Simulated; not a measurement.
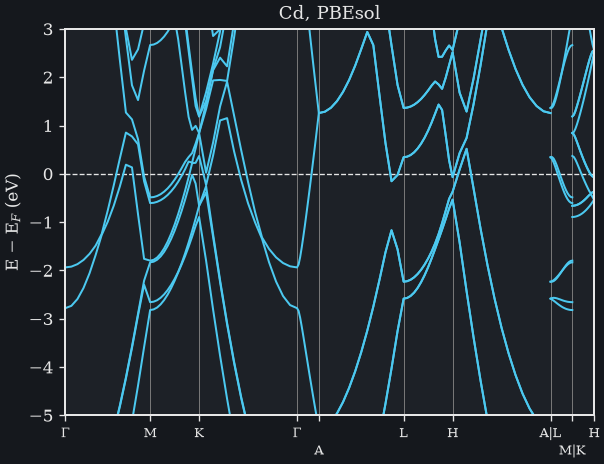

Band structure. Energies are counted from the Fermi level.

Which Bravais lattice do the labels of the path belong to?

Answer. A hexagonal (primitive) lattice: the path Γ–M–K–Γ–A–L–H–A|L–M|K–H runs through the special points of its Brillouin zone.

System: Cd, space group P6_3/mmc (No. 194), 4 atoms in the cell.

```xyz
4
Lattice="3.0931 0.0000 0.0000 -1.5465 2.6787 0.0000 0.0000 0.0000 10.4307" Properties=species:S:1:pos:R:3 pbc="T T T"
Cd    1.5465    0.8929    7.8231
Cd    0.0000    0.0000    5.2154
Cd    0.0000    1.7858    2.6077
Cd    0.0000    0.0000    0.0000
```

Computed with an electronic-structure code: PBEsol, built-in PAW, no spin polarisation, no spin-orbit coupling, 10×10×3 k mesh, 420 eV cutoff, Fermi-Dirac smearing of 0.05 eV.

Metal, semiconductor or insulator?

Answer. A metal: bands cross the Fermi level along this path.

Which levels at K lie nearest to the Fermi level?

Answer. At K the nearest levels lie 0.66 eV below and 0.37 eV above the Fermi level.

The PAW data sets were made with another functional. Bands are joined in order of energy, so crossings between the computed points show as kinks or gaps.

Time and hardware: the PBEsol band structure behind this (4 atoms in its input) needed 4.2 s (wall time) on 2 threads of AMD EPYC 9R45 (Zen 5), with a peak memory of 0.56 GiB. The command was `dft run input.yaml --threads 2 --pin off --max-ram 5632MiB --backend cpu --events-out ev --progress --plain --runs-dir out`. The host was shared, so the time is rough. The program was a development build.
